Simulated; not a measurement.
**CaHBr (layers cut from the bulk crystal): band gap by G0W0 on PBEsol**

How far does one-shot GW move the PBEsol gap of CaHBr (layers cut from the bulk crystal)?

Main program and level: unnamed code; PBEsol, then G0W0 on it, plane waves, PAW.

### Step 1. The starting structure

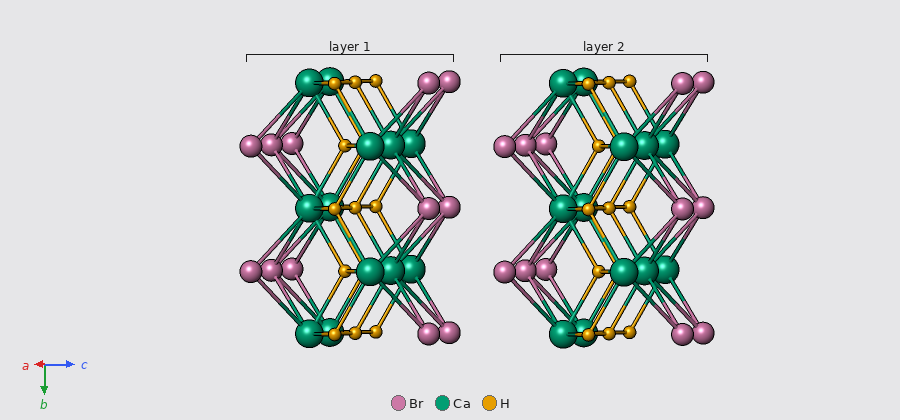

Start, viewed from the side, with the c axis across the page; bromine pink, calcium teal, hydrogen orange. 2×2×1 cells are drawn. Some periodic images of atoms are drawn too.

The cell holds 12 atoms: 4 Br, 4 Ca and 4 H. Its edges and angles: a = 3.858 Å, b = 3.858 Å, c = 53.500 Å, α = 90.0°, β = 90.0°, γ = 90.0°. It derives from CaHBr. Regions: layer 1, 6 atoms (2 Br, 2 Ca and 2 H); layer 2, 6 atoms (2 Br, 2 Ca and 2 H). Vacuum lies along c.

The start is a generated structure, not a measured one. In the band run's own cell and settings the largest force is 0.07 eV/Å. The Coulomb interaction is cut off across the vacuum.

The logs state that the PAW files were generated under PBE.

### Step 2. Relaxation

The structure is relaxed first.

This step: DFT, PBEsol-D3(BJ), plane waves, PAW; PAW set soft_1.

input.yaml

```yaml
crystal:
  lattice:
    - [3.858, 0.0, 0.0]
    - [0.0, 3.858, 0.0]
    - [0.0, 0.0, 53.5]
  atoms:
    - { symbol: Br, position: [0.0, 0.5, 0.3772685973] }
    - { symbol: Ca, position: [0.5, 0.0, 0.4053637421] }
    - { symbol: H, position: [0.5, 0.5, 0.426065421] }
    - { symbol: H, position: [0.0, 0.0, 0.426065421] }
    - { symbol: Ca, position: [0.0, 0.5, 0.4467670999] }
    - { symbol: Br, position: [0.5, 0.0, 0.4748622448] }
    - { symbol: Br, position: [0.0, 0.5, 0.5251377552] }
    - { symbol: Ca, position: [0.5, 0.0, 0.5532329001] }
    - { symbol: H, position: [0.5, 0.5, 0.573934579] }
    - { symbol: H, position: [0.0, 0.0, 0.573934579] }
    - { symbol: Ca, position: [0.0, 0.5, 0.5946362579] }
    - { symbol: Br, position: [0.5, 0.0, 0.6227314027] }
  periodic: [true, true, false]
kpoints:
  mp_grid: { grid: [6, 6, 1] }
hamiltonian:
  xc: pbesol
  dispersion: d3bj
  pseudopotentials: { kind: paw, paw: { folder: soft_1 }, xc_functional: pbe }
scf:
  occupations: { method: fermi_dirac, width: 0.02 }
relax:
  f_tol: 0.01
  max_steps: 100
  cell: {}
```

Started as:

```
> dft run input.yaml --threads 2 --pin off --max-ram 92160MiB --backend cuda --events-out ev --progress --plain --runs-dir out --devices 1 --max-vram 13GiB
```

Numbers of over 12 decimals in the logs are rounded to 6 here.

The log of the run:

```text
GPUs: using 1 of 1 available (devices: 1).
Engine: dft, x86_64-unknown-linux-gnu
Pseudopotentials: kind: paw
Pseudopotential: Br, paw, valence charge 7, recommended cutoff 420 eV (normal), soft_1/Br.paw
Pseudopotential: Ca, paw, valence charge 10, recommended cutoff 420 eV (normal), soft_1/Ca.paw
Pseudopotential: H, paw, valence charge 1, recommended cutoff 420 eV (normal), soft_1/H.paw
Functional definition: PBEsol
  exchange = pbesol_x
  correlation = pbesol_c
device memory: the entry about to start is reckoned to put 3.7 GiB on a device that reports 52.2 GiB free (of which the cap on the GPU budget leaves the run 13.0 GiB)
GPU FFT provider: cuFFT
GPU libraries: cuBLAS 13.8.2, cuFFT 12.4.0, cuSOLVER 12.3.4
Crystal: 12 atoms, lattice volume = 796.303 Å³
Basis set: ecut = 420 eV, 15699 PW (Γ), exchange–correlation on 54×54×720 points (8 copies of the dense FFT grid, shifted against one another)
Bands: 48, of which v1, the nominal top of the filled ones, is band 36 counted from 1 (35 counted from 0)
Symmetry: 16 space group operations
Space group: P4/nmm (ITA 129), of the structure as read, at distance tolerance 9.3e-5 Å
k-points: 10 of 36
Non-local potential: Br, projectors of the file, l = 0: 2, l = 1: 2, l = 2: 2
Non-local potential: Ca, projectors of the file, l = 0: 3, l = 1: 2, l = 2: 2
Non-local potential: H, projectors of the file, l = 0: 2, l = 1: 1
PAW form: soft (Blöchl's): semilocal exchange-correlation on the pseudo side does not see the compensation charge
PAW frozen core: Br, regenerated for the run's functional, and the local potential with it (the file was generated under x = pbe(κ = 0.804, μ = 0.219515), c = pbe(β = 0.066725))
PAW frozen core: Ca, regenerated for the run's functional, and the local potential with it (the file was generated under x = pbe(κ = 0.804, μ = 0.219515), c = pbe(β = 0.066725))
PAW one-centre angular grid: Br, 110 points (default); XC on 64 Gauss nodes
PAW one-centre angular grid: Ca, 110 points (default); XC on 64 Gauss nodes
PAW one-centre angular grid: H, 110 points (default); XC on 64 Gauss nodes
Initial density: superposition of atomic densities (neutral atoms: chi_scale 0, normalization atom)
Initial wavefunctions: pseudopotential atomic-orbital guess
GPU buffer pool allocated for 262440 grid points (all kernels)
GPU transforms: local potential and band sums: pruned to the plane-wave sphere, on 25×25×360
Functional: x = pbesol(κ = 0.804, μ = 0.123457), c = pbesol(β = 0.046)
SCF iter   1: F=—  HF=-18203.829157 eV  |F-HF|=—  |Δ(HF+E_count)|=         —  Δρ=2.40e-2  dr2=7.63e0  ethr=3.10e-3  ⟨swp⟩=22.8  Hψ=4608  notcnv=0  defer=3
preconditioner: auto → Resta (q_TF=auto, 1.828 Å⁻¹)  ε∞=1.9  [insulator: Δε(μ)=3.542 eV  Ē_g=8.907 eV  σ=0.020 eV  W_gap=1.00  n_scr=90 (ndim 8)  ℏωp=8.3 eV  f_vac=0.683  D(μ)=0.00/eV (n_scr^D=0)  ε∞_Penn≈1.9  vacuum switching on, ρ_ref=5.8e-3 e/Å³]
SCF iter   2: F=—  HF=-18201.706194 eV  |F-HF|=—  |Δ(HF+E_count)|=    2.12e0  Δρ=9.22e-3  dr2=8.66e-1  ethr=3.10e-3  ⟨swp⟩=3.6  Hψ=850  notcnv=0  defer=62
SCF iter   3: F=—  HF=-18201.512911 eV  |F-HF|=—  |Δ(HF+E_count)|=   1.93e-1  Δρ=2.53e-3  dr2=9.09e-2  ethr=1.20e-3  ⟨swp⟩=2.7  Hψ=835  notcnv=0  defer=62
SCF iter   4: F=—  HF=-18201.517061 eV  |F-HF|=—  |Δ(HF+E_count)|=   4.15e-3  Δρ=1.08e-3  dr2=6.60e-3  ethr=1.26e-4  ⟨swp⟩=3.6  Hψ=919  notcnv=0  defer=62
SCF iter   5: F=—  HF=-18201.523410 eV  |F-HF|=—  |Δ(HF+E_count)|=   6.35e-3  Δρ=2.20e-4  dr2=1.35e-3  ethr=9.17e-6  ⟨swp⟩=3.5  Hψ=951  notcnv=0  defer=62
SCF iter   6: F=—  HF=-18201.523322 eV  |F-HF|=—  |Δ(HF+E_count)|=   8.80e-5  Δρ=7.62e-5  dr2=1.41e-4  ethr=1.88e-6  ⟨swp⟩=2.8  Hψ=767  notcnv=0  defer=62
SCF iter   7: F=—  HF=-18201.523363 eV  |F-HF|=—  |Δ(HF+E_count)|=   4.04e-5  Δρ=2.52e-5  dr2=5.37e-6  ethr=1.97e-7  ⟨swp⟩=3.3  Hψ=923  notcnv=0  defer=62
SCF iter   8: F=—  HF=-18201.523092 eV  |F-HF|=—  |Δ(HF+E_count)|=   2.71e-4  Δρ=7.19e-6  dr2=4.73e-7  ethr=7.45e-9  ⟨swp⟩=2.9  Hψ=919  notcnv=0  defer=62
SCF iter   9: F=-18201.523093 eV  HF=-18201.523093 eV  |F-HF|=3.11e-8  |Δ(HF+E_count)|=   1.12e-6  Δρ=1.91e-6  dr2=2.99e-8  ethr=1.39e-10  ⟨swp⟩=6.0  Hψ=1987  notcnv=0
SCF 1 converged in 9 iterations: F = -18201.523093 eV  dr2 = 2.99e-8
  greatest PAW one-centre occupation: 0.995 electrons in one spin orbital (limit 2), on the Ca atom at site 7 (counted from 0), in its partial waves of l = 0
relax step   1: F+E_penalty+E_count = -18201.52309311 eV  Δ(F+E_penalty+E_count) = +0.000e0 eV  max|allowed force component| = 1.159e0 eV/Å  Δτ_max = 0.0000 Å  P = -4.010 N/m  Ω = 796.303 Å³  fix = [c, alpha, beta]  reactions: c +0.000 N/m  (9 SCF iters, dr2 threshold 1.00e-7 eV, accepted)
[...]
relax step   2: F+E_penalty+E_count = -18201.95123263 eV  Δ(F+E_penalty+E_count) = -4.281e-1 eV  max|allowed force component| = 2.409e-1 eV/Å  Δτ_max = 0.1914 Å  P = -4.001 N/m  Ω = 787.930 Å³  energy of the carried Pulay correction = +4.117e-4 eV  fix = [c, alpha, beta]  reactions: c +0.000 N/m  (7 SCF iters, dr2 threshold 1.20e-6 eV, accepted)
[...]
relax step   3: F+E_penalty+E_count = -18202.07404912 eV  Δ(F+E_penalty+E_count) = -1.228e-1 eV  max|allowed force component| = 1.422e-1 eV/Å  Δτ_max = 0.1933 Å  P = -1.523 N/m  Ω = 763.083 Å³  energy of the carried Pulay correction = +1.660e-3 eV  fix = [c, alpha, beta]  reactions: c +0.000 N/m  (6 SCF iters, dr2 threshold 1.20e-6 eV, accepted)
[...]
relax step   4: F+E_penalty+E_count = -18202.09555047 eV  Δ(F+E_penalty+E_count) = -2.150e-2 eV  max|allowed force component| = 3.574e-2 eV/Å  Δτ_max = 0.1162 Å  P = +0.317 N/m  Ω = 753.776 Å³  energy of the carried Pulay correction = +2.137e-3 eV  fix = [c, alpha, beta]  reactions: c +0.000 N/m  (7 SCF iters, dr2 threshold 1.20e-6 eV, accepted)
[...]
relax step   5: F+E_penalty+E_count = -18202.09614688 eV  Δ(F+E_penalty+E_count) = -5.964e-4 eV  max|allowed force component| = 7.655e-3 eV/Å  Δτ_max = 0.0173 Å  P = +0.020 N/m  Ω = 755.493 Å³  energy of the carried Pulay correction = +2.049e-3 eV  fix = [c, alpha, beta]  reactions: c +0.000 N/m  (6 SCF iters, dr2 threshold 7.99e-8 eV, accepted)
[...]
relax step   6: F+E_penalty+E_count = -18202.09430652 eV  Δ(F+E_penalty+E_count) = +1.840e-3 eV  max|allowed force component| = 7.595e-3 eV/Å  Δτ_max = 0.0000 Å  P = +0.010 N/m  Ω = 755.493 Å³  fix = [c, alpha, beta]  reactions: c +0.000 N/m  stress off target by 1.02e-2 N/m on what of the cell is left free  SCF on the basis re-selected at this cell (its energy is not comparable with the rows above)  (6 SCF iters)
basis re-selected at this cell: Δ(F+E_penalty+E_count) = +1.840e-3 eV, ΔP = -0.010 N/m vs the last step (what re-selecting the basis moved, of the pressure what is left beyond the Pulay correction that the steps carried, after the strain that the cell walked since its last selection, with what the two solves' SCF thresholds leave and, on support functions, any second-order correction that the steps lacked; it is no m [...]
SCF converged after 6 iterations
Free energy (F): -18202.094307 eV
Harris-Foulkes:  -18202.094307 eV  (|F-HF|=1.46e-10)
Internal energy: -18202.094307 eV  (E = F + TS)
E sigma→0 (E₀):  -18202.094307 eV
Fermi energy:    -4.765710 eV
--- Per-component energies (eV) ---
  E_band       = -1422.132177
  E_kinetic    = 1605.385766
  E_local      = -286661.781476  (includes V_loc(G=0)·N_el)
  E_nonlocal   = 573.926245
  E_hartree    = 142248.408502
  E_xc         = -1327.813872
  E_vxc        = -1122.735122  (∫ρ·V_xc dr)
  E_paw        = -12452.520145  (= ΣΔE_a)
  E_vpaw       = -313.740051  (= ΣTr[D̂ρ^β])
  E_aug_tail   = -0.003801  (compensation charges beyond the density's cutoff)
  E_ewald      = 137813.730932
  E_disp       = -2.270718  (pairwise vdW)
  E_core_change = 0.844261  (= ΣΔE_core)
  E_smearing   = -0.000000  (= −TS)
  E_closure    = -0.000000  (closes the sum)
  Σ components = -18202.094307   (vs F -18202.094307, Δ=0.00e0)
--- Forces (eV/Å), atoms counted from 1 ---
  atom   1  Br     0.00000000     0.00000000    -0.00009371
  atom   2  Ca     0.00000000    -0.00000000     0.00108055
  atom   3  H      0.00000000     0.00000000     0.00014181
  atom   4  H     -0.00000000     0.00000000     0.00014181
  atom   5  Ca     0.00000000     0.00000000    -0.00010926
  atom   6  Br    -0.00000000     0.00000000     0.00759541
  atom   7  Br     0.00000000     0.00000000    -0.00759541
  atom   8  Ca     0.00000000     0.00000000     0.00010926
  atom   9  H      0.00000000     0.00000000    -0.00014181
  atom  10  H      0.00000000     0.00000000    -0.00014181
  atom  11  Ca     0.00000000    -0.00000000    -0.00108055
  atom  12  Br     0.00000000     0.00000000     0.00009371
  max |Σ_I F_I| component: 7.18e-19 eV/Å
--- 2D stress c σ (N/m, compression-positive) ---
        0.010214       0.000000       0.000000
        0.000000       0.010214       0.000000
        0.000000       0.000000       0.000000
  P = ½ c Tr σ = 0.0102 N/m
--- Band table (eV; the first three rows and the last of 10) ---
  k-point 0: bands = [... 32 lower, -7.4509, -6.8613, -6.8548, -6.8150, -2.8226, -2.7083, -2.0524, -1.9694 (-1.9694°), ... 8 higher]
  k-point 1: bands = [... 32 lower, -7.1494, -6.9535, -6.8247, -6.7368, -2.3997, -2.3028, -2.1446, -1.8062, ... 8 higher]
  k-point 2: bands = [... 32 lower, -7.2426, -7.2324, -6.9473, -6.8766, -2.3023, -2.0286, -1.8745, -1.8233, ... 8 higher]
  k-point 9: bands = [... 32 lower, -7.7230, -7.7230, -7.6828, -7.6828, -2.4695, -2.4695, -1.8767, -1.8767, ... 8 higher]
  ° read free of the cell's end (the report's vacuum.weakly_bound_levels)
--- Relaxed structure (5 steps of the walk, 5 accepted, 1 SCFs on fresh bases) ---
  F+E_penalty+E_count = -18202.09430652 eV   max|allowed force component| = 7.595e-3 eV/Å   (the final SCF, on the basis selected at the relaxed cell)
  cell:  # Å, volume = 755.4935 Å³
    - [3.757842, 0, 0.0]
    - [0, 3.757842, 0.0]
    - [0.0, 0.0, 53.5]
  atoms:
    - { symbol: Br, position: [0, 0.500000, 0.381772] }
    - { symbol: Ca, position: [0.500000, 0, 0.406638] }
    - { symbol: H, position: [0.500000, 0.500000, 0.430252] }
    - { symbol: H, position: [0, 0, 0.430252] }
    - { symbol: Ca, position: [0, 0.500000, 0.453929] }
    - { symbol: Br, position: [0.500000, 0, 0.477385] }
    - { symbol: Br, position: [0, 0.500000, 0.522615] }
    - { symbol: Ca, position: [0.500000, 0, 0.546071] }
    - { symbol: H, position: [0.500000, 0.500000, 0.569748] }
    - { symbol: H, position: [0, 0, 0.569748] }
    - { symbol: Ca, position: [0, 0.500000, 0.593362] }
    - { symbol: Br, position: [0.500000, 0, 0.618228] }
```

It took 22 s on 1 × NVIDIA H100 80GB HBM3 (shared by 6 runs) with 2 threads of AMD EPYC 7R13 (Zen 3), shared host; peak memory 1.1 GiB.

Step by step:

```csv
step,energy less that of the first step (eV),largest force component (eV/Å),volume (Å³)
1,0.0000,1.1591,796.30
2,-0.4281,0.2409,787.93
3,-0.5510,0.1422,763.08
4,-0.5725,0.0357,753.78
5,-0.5731,0.0077,755.49
6*,-0.5712,0.0076,755.49
```

Relaxation steps marked * repeat the geometry before them on a plane-wave basis chosen anew for their cell, so energy and pressure can jump there.

The run keeps the 16 symmetry operations that it works with, so distortions that break them were not tested.

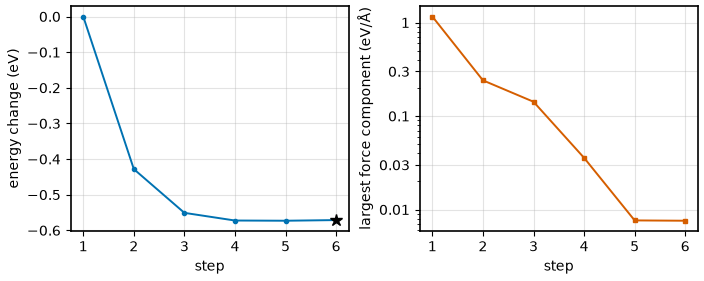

Energy and largest force along the relaxation. Stars mark steps on a basis chosen anew.

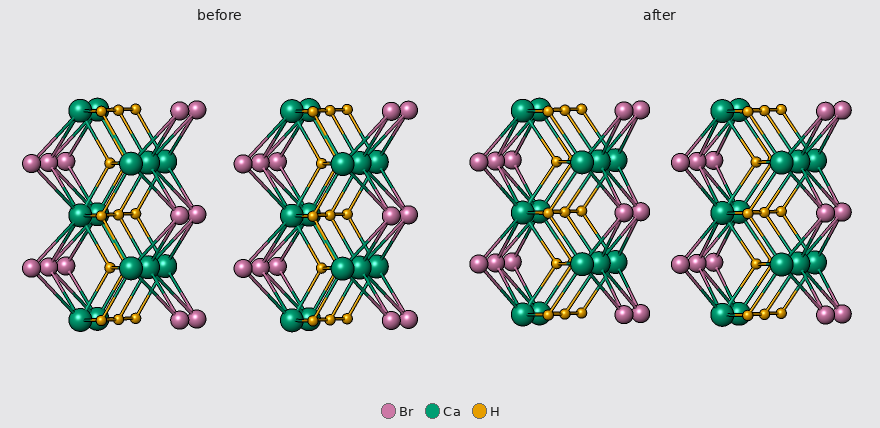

The structure before and after the relaxation, drawn at the same scale.

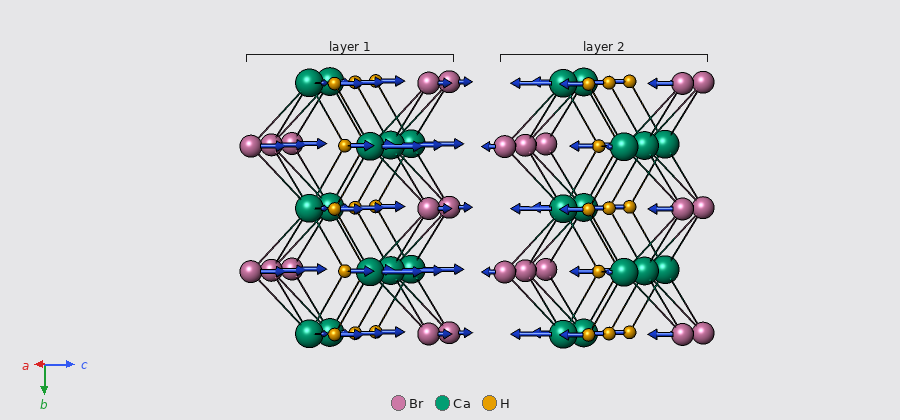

Displacements in the relaxation, exaggerated, measured against the changing cell; the longest in the cell stands for 0.38 Å. 2×2×1 cells are drawn. Some periodic images of atoms are drawn too.

```
cell as run  before  after  change
      a (Å)   3.858  3.758  -2.6 %
      b (Å)   3.858  3.758  -2.6 %
```

The atoms that moved most (Å, along periodic axes as changes of fractional coordinates times the final cell, across vacuum about the mean position):

```csv
atom,dx,dy,dz,length
Ca5,0.000,0.000,0.383,0.383
Ca8,0.000,0.000,-0.383,0.383
Br1,0.000,0.000,0.241,0.241
Br12,0.000,0.000,-0.241,0.241
H9,0.000,0.000,-0.224,0.224
H10,0.000,0.000,-0.224,0.224
H4,0.000,0.000,0.224,0.224
H3,0.000,0.000,0.224,0.224
```

The relaxed structure:

```cif
data_structure
_symmetry_space_group_name_H-M 'P 1'
_symmetry_Int_Tables_number 1
_cell_length_a 3.7578
_cell_length_b 3.7578
_cell_length_c 53.5000
_cell_angle_alpha 90.000
_cell_angle_beta 90.000
_cell_angle_gamma 90.000
_cell_volume 755.49
loop_
_atom_site_label
_atom_site_type_symbol
_atom_site_fract_x
_atom_site_fract_y
_atom_site_fract_z
_atom_site_occupancy
Br1 Br 0.00000 0.50000 0.38177 1
Ca2 Ca 0.50000 0.00000 0.40664 1
H3 H 0.50000 0.50000 0.43025 1
H4 H 0.00000 0.00000 0.43025 1
Ca5 Ca 0.00000 0.50000 0.45393 1
Br6 Br 0.50000 0.00000 0.47739 1
Br7 Br 0.00000 0.50000 0.52261 1
Ca8 Ca 0.50000 0.00000 0.54607 1
H9 H 0.50000 0.50000 0.56975 1
H10 H 0.00000 0.00000 0.56975 1
Ca11 Ca 0.00000 0.50000 0.59336 1
Br12 Br 0.50000 0.00000 0.61823 1
```

The program's warnings for this run: band table not solved further.

(Part 1 of 3 ends here.)

[Paths, hosts, dates, memory and timing lines, banners, echoed tables and standing remarks are left out of the program output.]

[Logs are printed without paths, hosts, clocks, repeated set-up lines and the standing remarks that a program may print on its own settings, such as how far it seeks lower states.]

[Runs of the session that timed out or met a known fault of the program may be left out.]

[Cells called generated may have been cut or substituted from an entry of the Crystallography Open Database or the Materials Project.]

[Hosts, paths, dates, database ids (printed as entryN), source tags and the programs' standing remarks are cut or masked in the printed files.]
